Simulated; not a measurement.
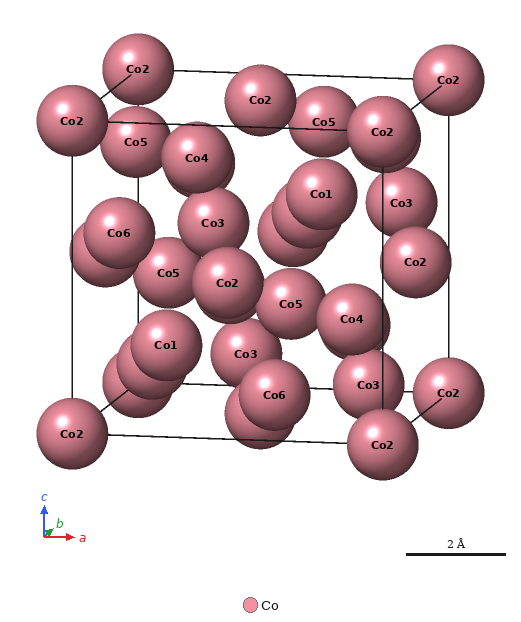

Figure 1. The input geometry (spheres-only view of the cell 4 times as large as that of the calculation, set on its symmetry axes, seen slightly off an axis; atoms are numbered from 1 in the order of the input).

**Single-point calculation, with input and output: Co**

The run: single-point calculation of Co (Fd-3m, 6 atoms in the cell). Method and program: DFT LDA, scalar-relativistic, plane waves, PAW, PAW set soft_1, spin-polarised.

The structure derives from a Materials Project entry. Figures and captions count atoms from 1; the log counts them from 0 in places.

### The input
```yaml
crystal:
  lattice:
    - [0.0, 3.21737176, 3.21737176]
    - [3.21737176, 0.0, 3.21737176]
    - [3.21737176, 3.21737176, 0.0]
  atoms:
    - { symbol: Co, position: [0.25, 0.25, 0.25], spin: 3.0 }
    - { symbol: Co, position: [0.0, 0.0, 0.0], spin: 3.0 }
    - { symbol: Co, position: [0.625, 0.625, 0.125], spin: 3.0 }
    - { symbol: Co, position: [0.625, 0.125, 0.625], spin: 3.0 }
    - { symbol: Co, position: [0.125, 0.625, 0.625], spin: 3.0 }
    - { symbol: Co, position: [0.625, 0.625, 0.625], spin: 3.0 }
basis:
  ecutwfc: 520.0
kpoints:
  mp_grid: { grid: [6, 6, 6] }
hamiltonian:
  xc: lda
  pseudopotentials: { kind: paw, paw: { folder: soft_1 } }
scf:
  occupations: { method: gaussian, width: 0.1 }
  lower_state_search: "off"
output:
  forces: true
  stress: true
  eigenvalues: true
  populations: true
magnetization:
  spin_polarized: true
```

Machine: 4 threads of Arm Neoverse N1, 98 GiB of memory available, shared host.

Launch command:
```bash
dft run input.yaml --threads 4 --pin off --max-ram 8192MiB --backend cpu --events-out ev --progress --plain --runs-dir out
```

### What the program printed
```
Warning: [file] the record states the generating functional pbe (its physics header spells it `PBE`), which answers neither for hamiltonian.xc's functional nor for the lda family's — results may be inconsistent (PPs are generated against a specific XC)
Engine: dft, aarch64-unknown-linux-gnu
Pseudopotentials: kind: paw
Pseudopotential: Co, paw, valence charge 17, recommended cutoff 420 eV (normal), [file]
Functional definition: SPW92
  exchange = slater_x
  correlation = pw_c
Crystal: 6 atoms, lattice volume = 66.609 Å³
Basis set: ecut = 520 eV, 1807 PW (Γ)
Bands: 72, of which v1, the nominal top of the filled ones, is band 51 counted from 1 (50 counted from 0)
Symmetry: 48 space group operations
Space group: Fd-3m (ITA 227), of the structure as read, at distance tolerance 4.1e-5 Å
Magnetic group: BNS 227.128 (UNI 1630), of the structure as read, at distance tolerance 4.1e-5 Å
k-points: 16 of 216
Non-local potential: Co, projectors of the file, l = 0: 3, l = 1: 2, l = 2: 3, l = 3: 1
PAW form: soft (Blöchl's): semilocal exchange-correlation on the pseudo side does not see the compensation charge
PAW frozen core: Co, regenerated for the run's functional, and the local potential with it (the file was generated under x = pbe(κ = 0.804, μ = 0.2195149727645171), c = pbe(β = 0.06672455060314922))
PAW one-centre angular grid: Co, 590 points (default); XC on 64 Gauss nodes
Initial density: superposition of atomic densities (chi_scale 0.1, normalization cell)
Starting moments: Σ|m| = 18 μB on 6 of 6 sites
Initial wavefunctions: pseudopotential atomic-orbital guess
Functional: x = slater, c = lda
SCF iter   1: F=—  HF=-30374.290627 eV  |F-HF|=—  |Δ(HF+E_count)|=         —  Δρ=1.45e-1 (↑1.12e-1 ↓1.45e-1)  dr2=1.37e1  dr2_m=7.78e0  M=11.821 μB ∫|m|=12.193 μB  β_m=0.30  ethr=3.10e-3  ⟨swp⟩=5.8  Hψ=7969  notcnv=0  defer=17
preconditioner: auto → Kerker (q_TF=auto, 2.929 Å⁻¹)  [metal: Δε(μ)=0.030 eV  Ē_g=10.710 eV  σ=0.100 eV  W_gap=0.17  n_scr=26 (ndim 8)  ℏωp=33.4 eV  f_vac=0.000  D(μ)=5.25/eV (n_scr^D=58)]
spin=Collinear: Kerker preconditioning applied to the charge; magnetization (m = ρ↑ − ρ↓) channel mixes plain (no charge-response kernel on spin).
SCF iter   2: F=—  HF=-30374.820776 eV  |F-HF|=—  |Δ(HF+E_count)|=   5.30e-1  Δρ=2.05e-1 (↑1.12e-1 ↓2.05e-1)  dr2=2.23e1  dr2_m=9.83e0  M=11.418 μB ∫|m|=11.928 μB  β_m=0.30  ethr=3.10e-3  ⟨swp⟩=3.0  Hψ=4027  notcnv=0  defer=298
SCF iter   3: F=—  HF=-30373.767855 eV  |F-HF|=—  |Δ(HF+E_count)|=    1.05e0  Δρ=1.12e-1 (↑1.04e-1 ↓1.12e-1)  dr2=1.24e0  dr2_m=6.97e0  M=11.645 μB ∫|m|=12.240 μB  β_m=0.30  ethr=3.10e-3  ⟨swp⟩=2.9  Hψ=3421  notcnv=0  defer=303
Mixer restart at iter 3: flushing history
spin-set hold released at iteration 3 (the charge has settled, or the pull on large starting moments outlasts its swing): the magnetisation degrees of freedom join the quasi-Newton model from the next iteration; the mixer history was flushed
SCF iter   4: F=—  HF=-30374.311029 eV  |F-HF|=—  |Δ(HF+E_count)|=   5.43e-1  Δρ=9.49e-2 (↑7.83e-2 ↓9.49e-2)  dr2=1.13e0  dr2_m=4.18e0  M=11.222 μB ∫|m|=11.870 μB  β_m=0.65  ethr=1.21e-3  ⟨swp⟩=2.1  Hψ=2773  notcnv=0  defer=302
SCF iter   5: F=—  HF=-30376.053378 eV  |F-HF|=—  |Δ(HF+E_count)|=    1.74e0  Δρ=2.06e-1 (↑5.62e-2 ↓2.06e-1)  dr2=3.65e1  dr2_m=5.44e0  M=10.579 μB ∫|m|=11.242 μB  β_m=0.31  ethr=1.10e-3  ⟨swp⟩=3.1  Hψ=4019  notcnv=0  defer=301  recentre
SCF iter   6: F=—  HF=-30374.906395 eV  |F-HF|=—  |Δ(HF+E_count)|=    1.15e0  Δρ=5.29e-2 (↑4.25e-2 ↓5.29e-2)  dr2=1.43e0  dr2_m=9.65e-1  M=10.806 μB ∫|m|=11.425 μB  β_m=0.46  ethr=1.10e-3  ⟨swp⟩=3.1  Hψ=3971  notcnv=0  defer=313
SCF iter   7: F=—  HF=-30375.004516 eV  |F-HF|=—  |Δ(HF+E_count)|=   9.81e-2  Δρ=3.22e-2 (↑1.13e-2 ↓3.22e-2)  dr2=7.81e-1  dr2_m=1.64e-1  M=9.711 μB ∫|m|=10.420 μB  β_m=0.64  ethr=1.10e-3  ⟨swp⟩=2.0  Hψ=2803  notcnv=0  defer=316
SCF iter   8: F=—  HF=-30374.987541 eV  |F-HF|=—  |Δ(HF+E_count)|=   1.70e-2  Δρ=6.19e-3 (↑3.94e-3 ↓6.19e-3)  dr2=6.10e-2  dr2_m=3.37e-3  M=9.426 μB ∫|m|=10.108 μB  β_m=0.73  ethr=7.65e-4  ⟨swp⟩=2.0  Hψ=2508  notcnv=0  defer=316
SCF iter   9: F=—  HF=-30374.991163 eV  |F-HF|=—  |Δ(HF+E_count)|=   3.62e-3  Δρ=7.85e-3 (↑1.48e-3 ↓7.85e-3)  dr2=4.75e-2  dr2_m=6.72e-3  M=9.486 μB ∫|m|=10.146 μB  β_m=0.87  ethr=5.98e-5  ⟨swp⟩=1.6  Hψ=2217  notcnv=0  defer=316
SCF iter  10: F=—  HF=-30374.990056 eV  |F-HF|=—  |Δ(HF+E_count)|=   1.11e-3  Δρ=2.13e-3 (↑7.13e-4 ↓2.13e-3)  dr2=2.73e-3  dr2_m=6.36e-4  M=9.487 μB ∫|m|=10.146 μB  β_m=0.75  ethr=4.65e-5  ⟨swp⟩=1.0  Hψ=2075  notcnv=0  defer=316
SCF iter  11: F=—  HF=-30374.989924 eV  |F-HF|=—  |Δ(HF+E_count)|=   1.32e-4  Δρ=5.27e-4 (↑5.27e-4 ↓5.23e-4)  dr2=6.88e-4  dr2_m=1.21e-5  M=9.483 μB ∫|m|=10.142 μB  β_m=0.87  ethr=2.67e-6  ⟨swp⟩=1.3  Hψ=2022  notcnv=0  defer=316
SCF iter  12: F=—  HF=-30374.989914 eV  |F-HF|=—  |Δ(HF+E_count)|=   1.06e-5  Δρ=5.25e-4 (↑1.93e-4 ↓5.25e-4)  dr2=1.15e-4  dr2_m=5.99e-5  M=9.485 μB ∫|m|=10.142 μB  β_m=0.94  ethr=6.74e-7  ⟨swp⟩=1.0  Hψ=1988  notcnv=0  defer=316
SCF iter  13: F=—  HF=-30374.989947 eV  |F-HF|=—  |Δ(HF+E_count)|=   3.28e-5  Δρ=8.49e-4 (↑1.51e-4 ↓8.49e-4)  dr2=5.23e-4  dr2_m=9.22e-5  M=9.487 μB ∫|m|=10.144 μB  β_m=0.86  ethr=1.13e-7  ⟨swp⟩=1.0  Hψ=1989  notcnv=0  defer=316  recentre
SCF iter  14: F=—  HF=-30374.989965 eV  |F-HF|=—  |Δ(HF+E_count)|=   1.83e-5  Δρ=4.28e-4 (↑2.90e-4 ↓4.28e-4)  dr2=1.76e-4  dr2_m=1.67e-5  M=9.483 μB ∫|m|=10.140 μB  β_m=0.62  ethr=1.13e-7  ⟨swp⟩=2.0  Hψ=2821  notcnv=0  defer=316
SCF iter  15: F=—  HF=-30374.989931 eV  |F-HF|=—  |Δ(HF+E_count)|=   3.36e-5  Δρ=1.71e-4 (↑4.68e-5 ↓1.71e-4)  dr2=2.48e-5  dr2_m=2.98e-6  M=9.481 μB ∫|m|=10.138 μB  β_m=0.81  ethr=1.13e-7  ⟨swp⟩=2.0  Hψ=2774  notcnv=0  defer=316
SCF iter  16: F=—  HF=-30374.989913 eV  |F-HF|=—  |Δ(HF+E_count)|=   1.83e-5  Δρ=1.64e-5 (↑4.48e-6 ↓1.64e-5)  dr2=2.23e-7  dr2_m=2.60e-8  M=9.481 μB ∫|m|=10.137 μB  β_m=0.90  ethr=2.43e-8  ⟨swp⟩=1.0  Hψ=2033  notcnv=0  defer=316
iter 17 met the thresholds in force, and the SCF goes on: an eigenvalue changes by 0.87 meV, over its tolerance of 0.50 meV (output.eigenvalues, Limitations)
SCF iter  17: F=-30374.989913 eV  HF=-30374.989913 eV  |F-HF|=3.89e-8  |Δ(HF+E_count)|=   4.47e-9  Δρ=6.53e-6 (↑1.98e-6 ↓6.53e-6)  dr2=4.16e-8  dr2_m=3.46e-9  M=9.481 μB ∫|m|=10.137 μB  β_m=0.94  ethr=9.80e-11  ⟨swp⟩=9.4  Hψ=11481  notcnv=0
SCF iter  18: F=-30374.989913 eV  HF=-30374.989913 eV  |F-HF|=5.86e-9  |Δ(HF+E_count)|=   2.36e-9  Δρ=2.52e-6 (↑7.06e-7 ↓2.52e-6)  dr2=6.30e-9  dr2_m=5.30e-10  M=9.481 μB ∫|m|=10.137 μB  ethr=4.08e-11  ⟨swp⟩=2.0  Hψ=6045  notcnv=0
SCF 1 converged in 18 iterations: F = -30374.989913 eV  dr2 = 6.30e-9
  greatest PAW one-centre occupation: 1.003 electrons in one spin orbital (limit 2), on the Co atom at site 4 (counted from 0), in its partial waves of l = 1
```

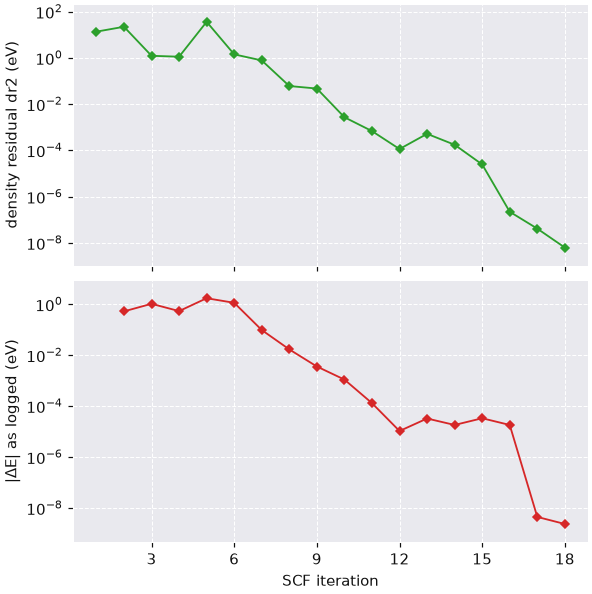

Figure 2. Convergence of the self-consistent field: density residual dr2 and size of the energy change against the SCF iteration. The residual falls unevenly and jumps up by a factor of two or more 2 times on the way down.

```
SCF converged after 18 iterations
an eigenvalue changed by more than its tolerance at an iteration that met the thresholds in force, so the SCF went on 1 time: the last check found none over its tolerance
Magnetization: 9.4807 μB (55.7404 up, 46.2596 down)
Absolute magnetization: 10.1460 μB (∫|ρ↑−ρ↓|, with the PAW one-centre terms)
Spin contamination: 0.1122 ħ² per cell (⟨S²⟩ above its minimum at these occupations)
Per-site moments (μB) at R_I (Å): [(1.7034403081038156, 1.10042779058493), (1.7034403081038154, 1.10042779058493), (1.5869041121309817, 0.9384479730013151), (1.5869041121309817, 0.9384479730013151), (1.5869041121309813, 0.9384479730013151), (1.5869041121309821, 0.9384479730013151)]
Free energy (F): -30374.989913 eV
Harris-Foulkes:  -30374.989913 eV  (|F-HF|=5.86e-9)
Internal energy: -30374.938969 eV  (E = F + TS)
E sigma→0 (E₀):  -30374.964441 eV
Entropy (-TS):   -0.050944 eV (-8.491 meV/atom)
Fermi energy:    18.043545 eV
--- Per-component energies (eV) ---
  E_band       = -1533.568649
  E_kinetic    = 1754.326254
  E_local      = -16472.421239  (includes V_loc(G=0)·N_el)
  E_nonlocal   = 2632.916671
  E_hartree    = 7295.542319
  E_xc         = -550.842826
  E_vxc        = -711.817636  (∫ρ·V_xc dr)
  E_paw        = -9048.266970  (= ΣΔE_a)
  E_vpaw       = -3327.656124  (= ΣTr[D̂ρ^β])
  E_aug_tail   = -0.000492  (compensation charges beyond the density's cutoff)
  E_ewald      = -15988.702195
  E_core_change = 2.509508  (= ΣΔE_core)
  E_smearing   = -0.050944  (= −TS)
  E_closure    = -0.000000  (closes the sum)
  Σ components = -30374.989913   (vs F -30374.989913, Δ=0.00e0)
--- Forces (eV/Å), atoms counted from 1 ---
  atom   1  Co     0.00000000     0.00000000    -0.00000000
  atom   2  Co     0.00000000     0.00000000    -0.00000000
  atom   3  Co     0.00000000     0.00000000     0.00000000
  atom   4  Co     0.00000000     0.00000000     0.00000000
  atom   5  Co     0.00000000     0.00000000     0.00000000
  atom   6  Co     0.00000000    -0.00000000     0.00000000
  max |Σ_I F_I| component: 4.63e-18 eV/Å
--- Stress (GPa, compression-positive) ---
      -11.795977       0.000000       0.000000
        0.000000     -11.795977       0.000000
       -0.000000       0.000000     -11.795977
  P = ⅓ Tr σ = -11.7960 GPa (-117.960 kbar)
--- Band table (eV; the first three rows and the last of 32) ---
  k-point 0 ↑: bands = ["-77.5198", "-77.4044", "-77.4044", "-77.4044", "-77.2311", "-77.2241", "-41.6100", "-41.2893", "-41.2893", "-41.2893", "-41.1830", "-41.1830", "-40.9541", "-40.9541", "-40.9541", "-40.9155", "-40.9155", "-40.9155", "-40.9044", "-40.9044", "-40.9044", "-40.8525", "-40.8525", "-40.8525", "8.7878", "11.7009", "12.9024", "12.9024", "12.9024", "13.5847", "13.5847", "13.5847", "14.0177", "14.0177", "14.8750", "14.8750", "15.3624", "15.3624", "15.3624", "15.5763", "15.5763", "15.5763", "15.8305", "15.8305", "16.3770", "16.3770", "16.3770", "16.8915", "16.8915", "16.8915", "17.0911", "17.0911", "17.9960", "17.9960", "17.9960", "19.1195", "20.7885", "20.7885", "20.7885", "24.5096", "24.5096", "24.5096", "25.0965", "25.4399", "25.4399", "26.0866", "28.1334", "28.1334", "28.1334", "36.9672", "36.9672", "36.9672"]
  k-point 1 ↑: bands = ["-77.5141", "-77.4102", "-77.4045", "-77.4045", "-77.2308", "-77.2245", "-41.5818", "-41.2802", "-41.2768", "-41.2768", "-41.1776", "-41.1776", "-40.9698", "-40.9698", "-40.9541", "-40.9453", "-40.9181", "-40.9181", "-40.9011", "-40.9011", "-40.8989", "-40.8670", "-40.8559", "-40.8559", "9.1120", "11.8455", "12.9342", "12.9919", "12.9919", "13.4167", "13.6832", "13.6832", "14.0915", "14.0915", "14.8899", "14.8899", "15.1772", "15.2337", "15.2337", "15.5855", "15.5855", "15.6004", "15.8127", "15.8127", "16.3656", "16.4284", "16.4284", "16.4808", "16.9029", "16.9029", "16.9772", "16.9772", "17.6748", "17.6748", "17.9959", "18.7550", "19.8275", "20.8935", "20.8935", "23.8502", "23.8502", "24.5743", "25.8243", "25.9065", "25.9065", "27.2630", "29.3949", "29.3949", "29.5949", "35.1106", "35.1106", "35.5532"]
  k-point 2 ↑: bands = ["-77.5001", "-77.4242", "-77.4045", "-77.4045", "-77.2301", "-77.2254", "-41.5204", "-41.2548", "-41.2548", "-41.2431", "-41.1500", "-41.1500", "-41.0360", "-41.0196", "-41.0196", "-40.9541", "-40.9178", "-40.9178", "-40.8976", "-40.8940", "-40.8940", "-40.8794", "-40.8638", "-40.8638", "10.0215", "12.0634", "12.9534", "13.0994", "13.1899", "13.1899", "13.9366", "13.9366", "14.2866", "14.2866", "14.6740", "14.7670", "14.7670", "15.0208", "15.0208", "15.3897", "15.6675", "15.6675", "15.7966", "15.7966", "15.8638", "16.3430", "16.4466", "16.4466", "16.7227", "16.7227", "16.9048", "16.9048", "17.2363", "17.2363", "17.3132", "17.9958", "19.8847", "20.6371", "20.6371", "23.4491", "23.4491", "24.1608", "27.0994", "27.1147", "27.1147", "30.8422", "31.7611", "31.7611", "32.0353", "32.2976", "32.2976", "32.7905"]
  k-point 15 ↓: bands = ["-75.5786", "-75.5786", "-75.5180", "-75.5180", "-75.2379", "-75.2379", "-39.6010", "-39.6010", "-39.3556", "-39.3556", "-39.2895", "-39.2895", "-39.2617", "-39.2617", "-39.1759", "-39.1759", "-39.1162", "-39.1162", "-38.9750", "-38.9750", "-38.9598", "-38.9598", "-38.9461", "-38.9461", "12.6185", "12.6185", "13.4483", "13.4483", "14.9341", "14.9341", "15.0029", "15.0029", "15.2649", "15.2649", "15.6740", "15.6740", "16.0391", "16.0391", "16.1755", "16.1755", "16.6231", "16.6231", "17.4282", "17.4282", "17.7875", "17.7875", "18.0366", "18.0366", "18.3289", "18.3289", "18.4006", "18.4006", "18.6697", "18.6697", "18.8084", "18.8084", "19.5607", "19.5607", "22.9318", "22.9318", "26.8019", "26.8019", "30.5150", "30.5150", "31.2851", "31.2851", "31.5824", "31.5824", "32.3396", "32.3396", "34.8994", "34.8994"]
--- Löwdin populations: 6 sites ---
  site symbol       q [e]    m [muB]
     0     Co     16.7199     1.6967
     1     Co     16.7199     1.6967
     2     Co     16.8319     1.5969
     3     Co     16.8319     1.5969
     4     Co     16.8319     1.5969
     5     Co     16.8319     1.5969
  spilling = 0.012084 (of n_electrons = 102.000000)
```

### File populations.tsv
```
# site	symbol	l	j	q_up	q_dn
# orbitals = lowdin
# n_electrons = 102.000000
# spilling = 0.012084
0	Co	0_3S	-	0.999447	0.999514
0	Co	0_4S	-	0.434532	0.462515
0	Co	1_3P	-	2.999206	2.999062
0	Co	2_3D	-	4.775117	3.050474
1	Co	0_3S	-	0.999447	0.999514
1	Co	0_4S	-	0.434532	0.462515
1	Co	1_3P	-	2.999206	2.999062
1	Co	2_3D	-	4.775117	3.050474
2	Co	0_3S	-	0.998698	0.998817
2	Co	0_4S	-	0.477838	0.507198
2	Co	1_3P	-	2.997990	2.997776
2	Co	2_3D	-	4.739882	3.113726
3	Co	0_3S	-	0.998698	0.998817
3	Co	0_4S	-	0.477838	0.507198
3	Co	1_3P	-	2.997990	2.997776
3	Co	2_3D	-	4.739882	3.113726
4	Co	0_3S	-	0.998698	0.998817
4	Co	0_4S	-	0.477838	0.507198
4	Co	1_3P	-	2.997990	2.997776
4	Co	2_3D	-	4.739882	3.113726
5	Co	0_3S	-	0.998698	0.998817
5	Co	0_4S	-	0.477838	0.507198
5	Co	1_3P	-	2.997990	2.997776
5	Co	2_3D	-	4.739882	3.113726
```

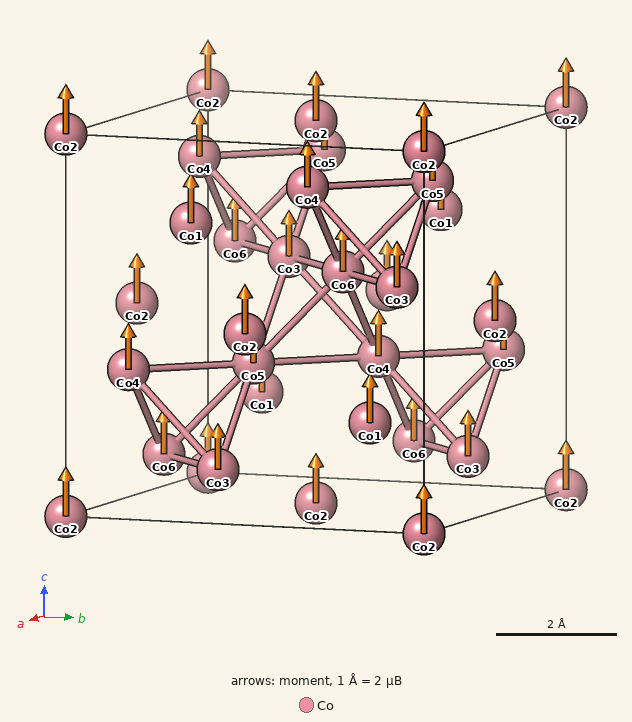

Figure 3. Magnetic moments of the sites as orange arrows (ball-and-stick view of the cell 4 times as large as that of the calculation, set on its symmetry axes, seen slightly off an axis; atoms are numbered from 1 in the order of the input); small moments hardly show. The run is collinear, so the axis drawn is arbitrary. Site moments: Co1, Co2 (1.70 μB); Co3, Co4, Co5, Co6 (1.59 μB). They are counted near the atoms and needn't add up to the moment of the cell.

### Summary

| quantity | value |
| --- | --- |
| outcome | converged |
| space group (tolerance 0.01 Å) | Fd-3m (227) |
| electrons treated | 102 |
| free energy | −30374.9899 eV |
| Fermi energy | 18.044 eV |
| gap on the k-point mesh | none (metallic) |
| net moment of the cell | 9.48 μB |
| integrated absolute moment | 10.15 μB |
| pressure | −11.80 GPa |
| largest force (length of the vector) | under 0.001 eV/Å |
| wall time | 14 s (CPU time 51 s) |
| peak memory | 0.52 GiB |

### Remarks

The electronic state found may not be the lowest one. The program warns: the PAW datasets were made with another functional. The cell is under a tension of 11.8 GPa at this level, so it is not at its equilibrium volume.
